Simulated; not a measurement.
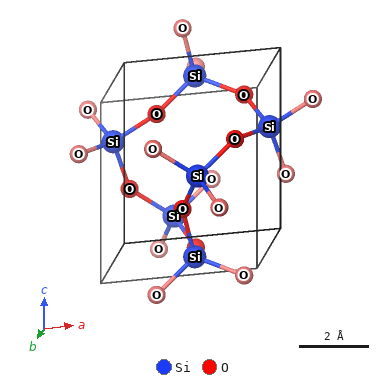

Drawn in the ball-and-stick manner and seen from a general direction. The frame is the conventional unit cell; atoms at its boundary are shown with their periodic copies. Atoms just outside the outline that bond to atoms inside are added, in fainter colours.

SiO2, space group P3_121 (No. 152), a = 4.91 Å, b = 4.91 Å, c = 5.43 Å, α = 90.00°, β = 90.00°, γ = 120.00°.

Setup: unnamed code, DFT r2SCAN, scalar-relativistic, plane waves, PAW; plane waves up to 500 eV, a 6×6×4 k-point grid, Gaussian smearing of 0.02 eV, no spin polarisation.

### How large a gap does the method give, if there is one?

An insulator at this level, with a gap of 6.60 eV on the k-mesh (the true edges may lie between mesh points, so the gap can be somewhat smaller).

The initial geometry was a structure listed in the Materials Project. The atoms were relaxed in a fixed cell with DFT r2SCAN, scalar-relativistic, plane waves, PAW.

Run time: a run of the r2SCAN relaxation behind this (9 atoms in its input) took 37 s of wall time on 2 threads of Arm Neoverse V1, with a peak memory of 0.55 GiB. The host was shared with other jobs. The program was a development build.
